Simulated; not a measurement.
# Which transitions make the dielectric constant of NaH?

NaH, cubic, space group Fm3̄m (No. 225), a = 4.880 Å. The response was computed with PBE, from independent transitions between the bands, on a mesh of 6 × 6 × 6 k-points, with Gaussian lines of 0.25 eV full width.

By the Kramers–Kronig relation, ε₂ at all energies fixes ε₁ at zero, which with the ions held still is ε∞.

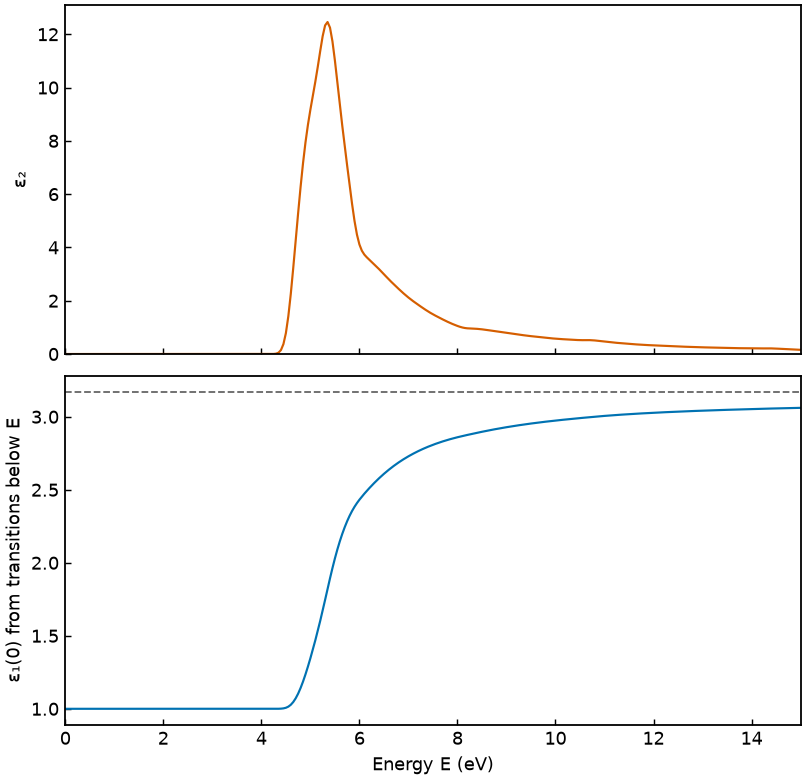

The lower curve adds up the transitions by ε₁(0) = 1 + (2/π) ∫ ε₂(E)/E dE, from zero to the energy on the axis. The dashed line marks where the run's own curve of ε₁ starts, 3.17. Half of what exceeds 1 is reached at 5.5 eV; transitions above 8 eV add 0.31. The integral ends at 3.06, so a small part comes from transitions beyond the plot. Weighted with E instead of 1/E, the same integral counts electrons: up to 15 eV it comes to 1.7 electrons for each NaH.

Without local fields ε∞ as a rule comes out larger than with them. No excitons are included, and in a crystal with so wide a gap they dominate the measured onset. Since PBE tends to underestimate gaps, a measured ε∞ is probably lower.

Run time: 1.3 s on 4 threads of Arm Neoverse V1, shared host (SCF and optical response, PBE, NaH, 2 atoms, k-mesh 8×8×8, cutoff 420 eV, dense mesh 6×6×6).
